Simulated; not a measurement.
# HgBr (Kuzminite, I4/mmm): from the cell to its phonons

How does HgBr (Kuzminite, I4/mmm) vibrate, and is this structure a minimum?

Method: DFT PBEsol, scalar-relativistic, plane waves, PAW.

Experimental background.

For Hg2Br2, tetragonal (Hg2Br2 crystal, reference mode position), “In-depth Investigation of Hg2Br2 Crystal Growth and Evolution” (2019, pmc:6947549) quotes earlier work: Raman mode (Eg, libration of linear molecules) 35.5 cm⁻¹ [peak position possibly quoted from literature; the paper's own spectra also show …]; Raman mode (Eg, zigzag deformation of molecules) 91 cm⁻¹ [peak position possibly quoted from literature; the paper's own spectra also show …]; Raman mode (A1g, Hg-Hg stretch) 136 cm⁻¹ [peak position possibly quoted from literature; the paper's own spectra also show …]; Raman mode (A1g, Br-Hg stretch) 221 cm⁻¹ [peak position possibly quoted from literature; the paper's own spectra also show …].

Most raw output is cut from this account.

The database entry behind the starting cell is an old determination (1926), so it need not match the best structure at ambient conditions.

## (1) Starting point

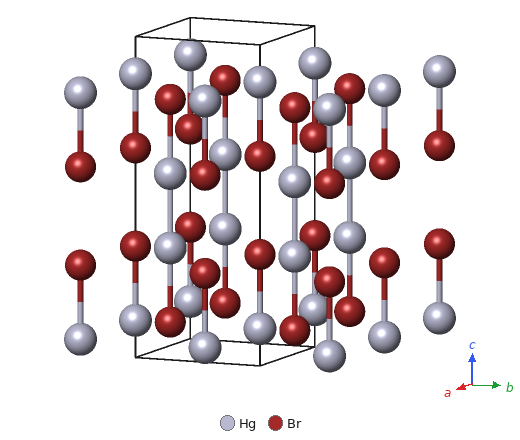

The cell as given, slightly off an axis (mercury light grey, bromine red). 2×2×1 cells are drawn. This picture shows the conventional cell, with its axes. Some periodic images of atoms are drawn too.

## (2) Bringing the structure to rest

Harmonic phonons are second derivatives at a point where the forces vanish, and they are wanted at zero stress, so atoms and cell are relaxed first.

Contents of input.yaml:

```yaml
crystal:
  lattice:
    - [-2.33, 2.33, 5.56]
    - [2.33, -2.33, 5.56]
    - [2.33, 2.33, -5.56]
  atoms:
    - { symbol: Hg, position: [0.116, 0.116, 0.0] }
    - { symbol: Hg, position: [0.884, 0.884, 0.0] }
    - { symbol: Br, position: [0.347, 0.347, 0.0] }
    - { symbol: Br, position: [0.653, 0.653, 0.0] }
kpoints:
  mp_grid: { grid: [8, 8, 8] }
hamiltonian:
  xc: pbesol
scf:
  occupations: { method: gaussian, width: 0.02 }
output:
  forces: true
  stress: true
  eigenvalues: true
  write_density: true
  write_potential: true
  elf: true
  volumetric_format: npy
relax:
  adjacent_minimum: "off"
  f_tol: 0.005
  max_steps: 80
  cell: { stress_tol: 0.05 }
```

Launch:

```
> dft run input.yaml --threads 4 --pin off --max-ram 14336MiB --backend cpu --events-out ev --progress --plain --runs-dir out
```

Elapsed: 16 s, on 4 threads of Arm Neoverse V2, shared host; peak memory 0.57 GiB.

Step by step:

| step | energy less that of the first step (eV) | largest force component (eV/Å) | pressure (GPa) | volume (Å³) |
| --- | --- | --- | --- | --- |
| 1 | 0.0000 | 0.1048 | -0.36 | 120.74 |
| 2 | -0.0005 | 0.1130 | 0.10 | 119.73 |
| 3 | -0.0039 | 0.0376 | 0.15 | 118.46 |
| 4 | -0.0041 | 0.0143 | 0.03 | 119.00 |
| 5 | -0.0042 | 0.0009 | 0.00 | 118.85 |
| 6* | -0.0039 | 0.0009 | 0.00 | 118.85 |

Relaxation steps marked * repeat the geometry before them on a plane-wave basis chosen anew for their cell, so energy and pressure can jump there.

Forces are held to the 16 operations that the run works with; a distortion that breaks them can't arise in this run.

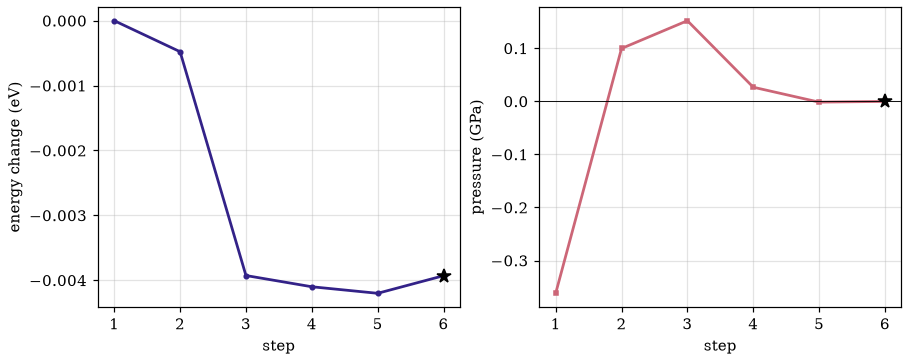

Energy and pressure along the relaxation. Stars mark steps on a basis chosen anew.

| conventional cell, symmetrised | before | after | change |
| --- | --- | --- | --- |
| a (Å) | 4.660 | 4.613 | -1.0 % |
| b (Å) | 4.660 | 4.613 | -1.0 % |
| c (Å) | 11.120 | 11.172 | +0.5 % |
| volume (Å³/atom) | 30.18 | 29.71 | -1.6 % |

The atoms that moved most (Å, as changes of fractional coordinates times the final cell):

| atom | dx | dy | dz | length |
| --- | --- | --- | --- | --- |
| Br4 | 0.000 | 0.000 | 0.023 | 0.023 |
| Br3 | 0.000 | 0.000 | -0.023 | 0.023 |
| Hg1 | 0.000 | 0.000 | -0.006 | 0.006 |
| Hg2 | 0.000 | 0.000 | 0.006 | 0.006 |

The relaxed structure:

```cif
data_structure
_symmetry_space_group_name_H-M 'P 1'
_symmetry_Int_Tables_number 1
_cell_length_a 6.4687
_cell_length_b 6.4687
_cell_length_c 6.4687
_cell_angle_alpha 138.225
_cell_angle_beta 138.225
_cell_angle_gamma 60.558
_cell_volume 118.85
loop_
_atom_site_label
_atom_site_type_symbol
_atom_site_fract_x
_atom_site_fract_y
_atom_site_fract_z
_atom_site_occupancy
Hg1 Hg 0.11545 0.11545 0.00000 1
Hg2 Hg 0.88455 0.88455 0.00000 1
Br3 Br 0.34496 0.34496 0.00000 1
Br4 Br 0.65504 0.65504 0.00000 1
```

Numbers from this step:

```yaml
pressure: -1.39e-4 GPa
gap_on_the_k_mesh: 1.961 eV
volume_per_atom: 29.71 Å³
direct_gap_on_mesh: 2.640 eV
```

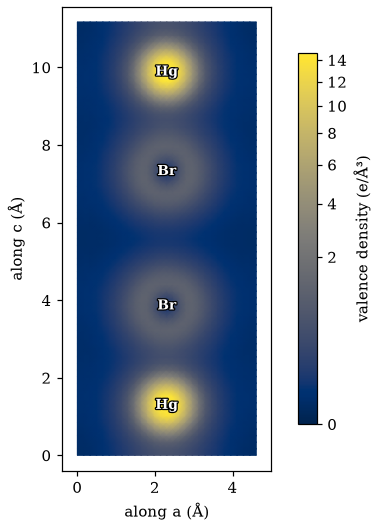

Valence density in the ac plane of the conventional cell at fractional y = 0.000, with atoms of Hg and Br within 0.2 Å of it. It is the smooth field of the valence electrons, not physical close to the nuclei. The map starts off the cell's origin, so that atoms lie inside it. The colour scale is stretched toward low values.

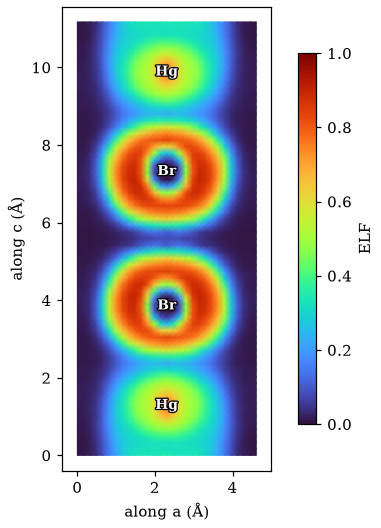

ELF in the ac plane of the conventional cell at fractional y = 0.000, with atoms of Hg and Br within 0.2 Å of it. It is the smooth field of the valence electrons, not physical close to the nuclei. The map starts off the cell's origin, so that atoms lie inside it.

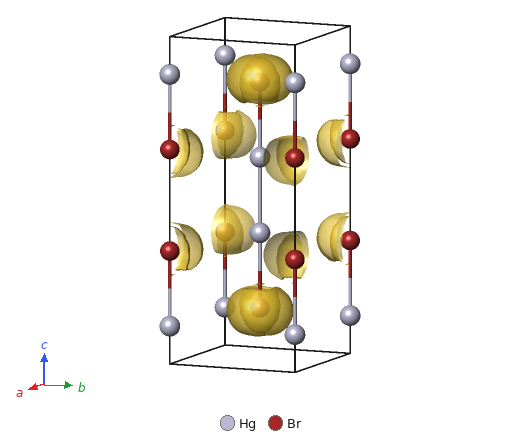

Surface of ELF = 0.82.

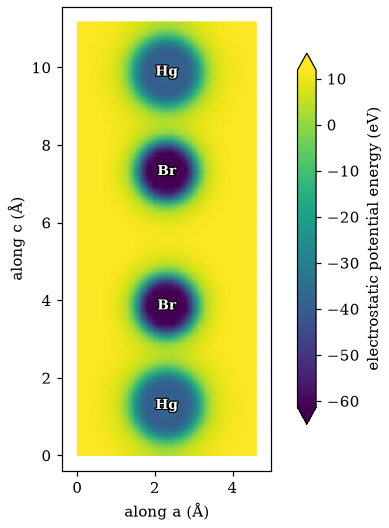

Electrostatic potential energy in the ac plane of the conventional cell at fractional y = 0.000, with atoms of Hg and Br within 0.2 Å of it. With pseudopotentials it is smooth inside the atoms' cores, unlike the true potential. The map starts off the cell's origin, so that atoms lie inside it.

In this step the volume went from 30.18 to 29.71 Å³/atom.

## (3) Relaxing to small forces for the phonons

Phonons need a cell at rest on their own settings, so the relaxation is repeated with tight tolerances on forces and stress, using the mesh and the filling of the phonon run that follows.

input.yaml, the sections that differ from step 2:

```yaml
crystal:
  lattice:
    - [-2.3062798005, 2.3062798005, 5.5862044188]
    - [2.3062798005, -2.3062798005, 5.5862044188]
    - [2.3062798005, 2.3062798005, -5.5862044188]
  atoms:
    - { symbol: Hg, position: [0.1154548206, 0.1154548206, 0.0] }
    - { symbol: Hg, position: [0.8845451794, 0.8845451794, 0.0] }
    - { symbol: Br, position: [0.344958588, 0.344958588, 0.0] }
    - { symbol: Br, position: [0.655041412, 0.655041412, 0.0] }
scf:
  occupations: { method: fixed }
relax:
  adjacent_minimum: "off"
  f_tol: 0.001
  max_steps: 60
  cell: { stress_tol: 0.01 }
# kpoints, hamiltonian, output: as in step 2
```

It took 14 s on 4 threads; peak memory 0.57 GiB.

Little changed from the start: no atom moved by 0.005 Å and no cell edge by 0.1 %.

Numbers from this step:

```
pressure           : -3.92e-5 GPa
gap on the k-mesh  : 1.958 eV
volume per atom    : 29.70 Å³
direct gap on mesh : 2.638 eV
```

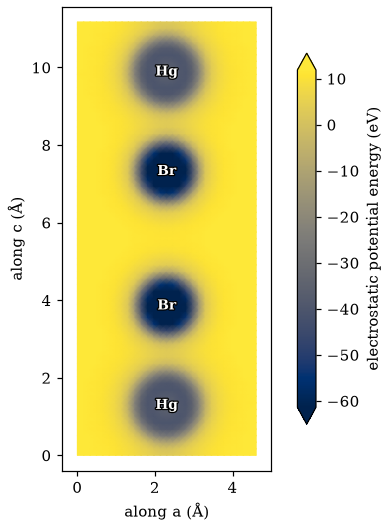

Electrostatic potential energy in the ac plane of the conventional cell at fractional y = 0.000, with atoms of Hg and Br within 0.2 Å of it. With pseudopotentials it is smooth inside the atoms' cores, unlike the true potential. The map starts off the cell's origin, so that atoms lie inside it.

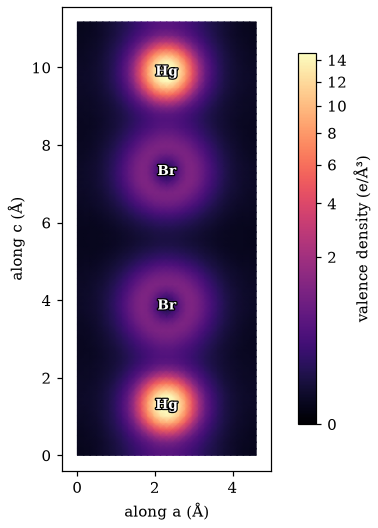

Valence density in the ac plane of the conventional cell at fractional y = 0.000, with atoms of Hg and Br within 0.2 Å of it. It is the smooth field of the valence electrons, not physical close to the nuclei. The map starts off the cell's origin, so that atoms lie inside it. The colour scale is stretched toward low values.

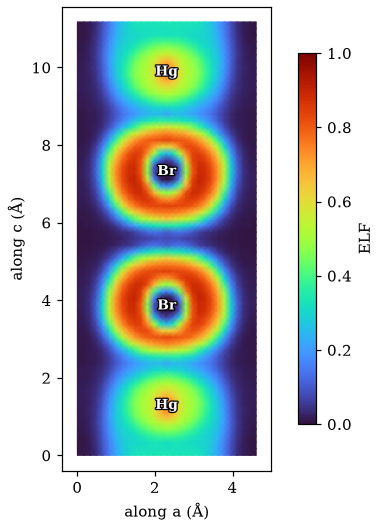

ELF in the ac plane of the conventional cell at fractional y = 0.000, with atoms of Hg and Br within 0.2 Å of it. It is the smooth field of the valence electrons, not physical close to the nuclei. The map starts off the cell's origin, so that atoms lie inside it.

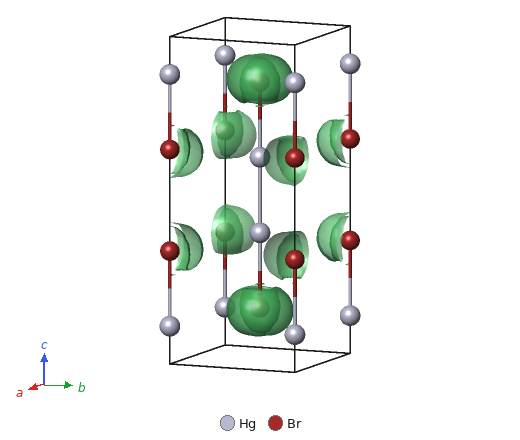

Surface of ELF = 0.82.

The largest force component left is 0.60 meV/Å and the pressure is 0.000 GPa, within the tolerances set. The cell now holds 29.70 Å³/atom.

## (4) Zone-centre response

The zone centre is the only wavevector solved here; it holds the modes that light can see, as far as symmetry allows. No field response is asked.

Contents of input.yaml:

```yaml
crystal:
  lattice:
    - [-2.3055742883, 2.3055742883, 5.5873703075]
    - [2.3055742883, -2.3055742883, 5.5873703075]
    - [2.3055742883, 2.3055742883, -5.5873703075]
  atoms:
    - { symbol: Hg, position: [0.1154375966, 0.1154375966, 0.0] }
    - { symbol: Hg, position: [0.8845624034, 0.8845624034, 0.0] }
    - { symbol: Br, position: [0.3449344176, 0.3449344176, 0.0] }
    - { symbol: Br, position: [0.6550655824, 0.6550655824, 0.0] }
kpoints:
  mp_grid: { grid: [8, 8, 8] }
hamiltonian:
  xc: pbesol
scf:
  occupations: { method: fixed }
output:
  eigenvalues: true
phonons:
  method: dfpt
```

Elapsed: 45 s, on 4 threads; peak memory 1.3 GiB.

This step gave:

| Quantity | Value |
| --- | --- |
| sum-rule residual before enforcement | 6.01e-5 eV/Å² |
| point group | 4/mmm |
| highest optical mode at the zone centre (no LO-TO term) | 208.3 cm⁻¹ |
| lowest optical zone-centre mode | 32.11 cm⁻¹ |

Without the LO-TO term. Patterns of degenerate modes are one choice out of their space. The modes at Γ (shares of kinetic energy by element, %):

| mode | frequency (cm⁻¹) | symmetry | Hg % | Br % |
| --- | --- | --- | --- | --- |
| 1 | 0.0 | acoustic | 72 | 28 |
| 2 | 0.0 | acoustic | 72 | 28 |
| 3 | 0.0 | acoustic | 72 | 28 |
| 4 | 32.1 | Eg | 97 | 3 |
| 5 | 32.1 | Eg | 97 | 3 |
| 6 | 41.1 | Eu | 28 | 72 |
| 7 | 41.1 | Eu | 28 | 72 |
| 8 | 86.9 | Eg | 3 | 97 |
| 9 | 86.9 | Eg | 3 | 97 |
| 10 | 124.3 | A1g | 32 | 68 |
| 11 | 156.8 | A2u | 28 | 72 |
| 12 | 208.3 | A1g | 68 | 32 |

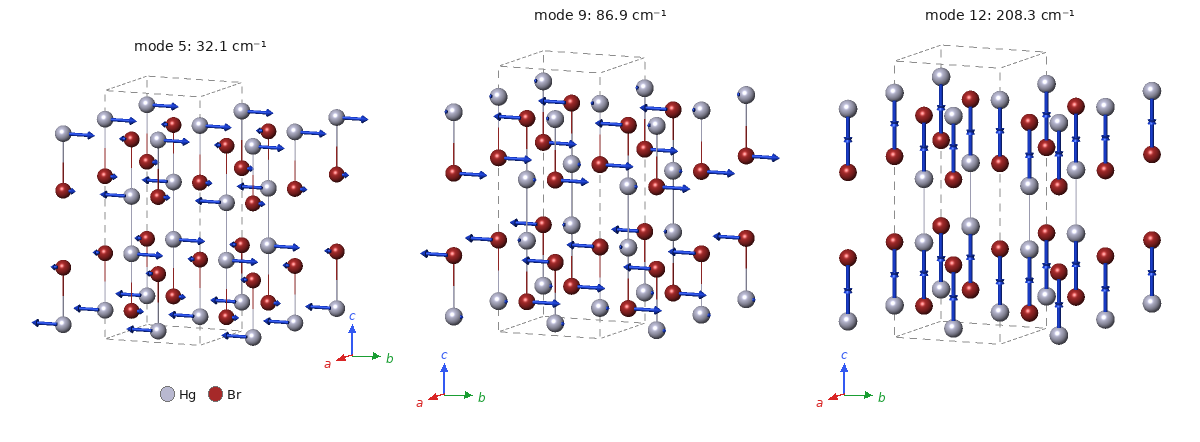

Displacement patterns of modes 5, 9 and 12 at Γ; arrows are exaggerated. 2×2×1 conventional cells are drawn. Some periodic images of atoms are drawn too.

Before it was imposed, the acoustic sum rule was missed by 6.0e-5 eV/Å². Small misses are needed for a sound result but don't prove that mesh and cutoff are converged. The lowest optical mode is real, 32.1 cm⁻¹.

## (5) Summary of results

| Property | Result |
| --- | --- |
| space group after relaxation (within 0.01 Å) | I4/mmm |
| volume per atom | 29.7 Å³ |
| gap on the k-mesh | 1.96 eV |
| highest optical mode at the zone centre (no LO-TO term) | 208 cm⁻¹ |
| lowest optical zone-centre mode | 32.1 cm⁻¹ |
| imaginary modes at Γ (the only wavevector solved) | none |

**Reading.** The structure is stable against zone-centre distortions, since no mode there is imaginary; other wavevectors were not solved, so zone-boundary instabilities are untested. Without the field, the optical modes at Γ span 32 to 208 cm⁻¹. No dispersion was computed. The highest mode in this list at Γ, 208.3 cm⁻¹, has its largest share on Hg (68 % of the kinetic energy). Spin-orbit coupling is left out, which can matter for the heavy elements here. These are harmonic frequencies at zero temperature: anharmonic shifts, linewidths and thermal expansion are left out.

Computed beside measured:

| quantity | measured | PBEsol, PAW |
| --- | --- | --- |
| Raman mode, Eg, libration of linear … (cm⁻¹) | 35.5 | 32 (-9.5 %) |
| Raman mode, Eg, zigzag deformation of … (cm⁻¹) | 91 | 87 (-4.5 %) |
| Raman mode, A1g, Hg-Hg stretch (cm⁻¹) | 136 | 124 (-8.6 %) |
| Raman mode, A1g, Br-Hg stretch (cm⁻¹) | 221 | 208 (-5.8 %) |

Measured values from pmc:6947549 (2019).

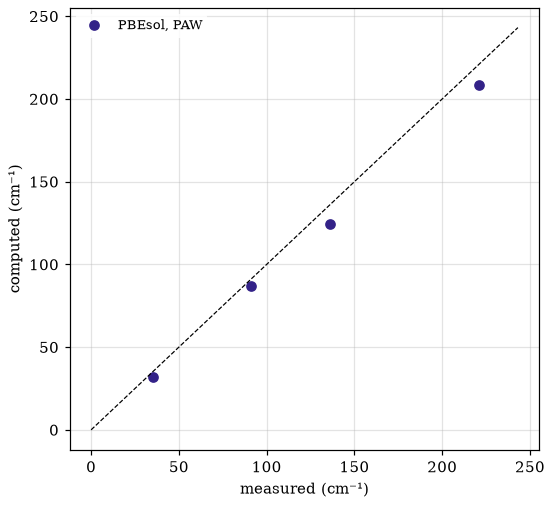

Computed against measured frequencies; the dashed line marks agreement.

How well it matches: Measured modes were matched to the nearest mode of that symmetry; at PBEsol, PAW, 4 of them have a partner, and the computed frequencies miss them by 7.1 % on average (mean signed -7.1 %), which is a clear miss. The grades are ours: good and fair within 3 and 7 % for the Raman mode. For Raman mode the calculation has a static lattice, without zero-point motion or thermal expansion.

[Logs are printed without paths, hosts, clocks, repeated set-up lines and the standing remarks that a program may print on its own settings, such as how far it seeks lower states.]

[Hosts, paths, dates, database ids (printed as entryN), source tags and the programs' standing remarks are cut or masked in the printed files.]
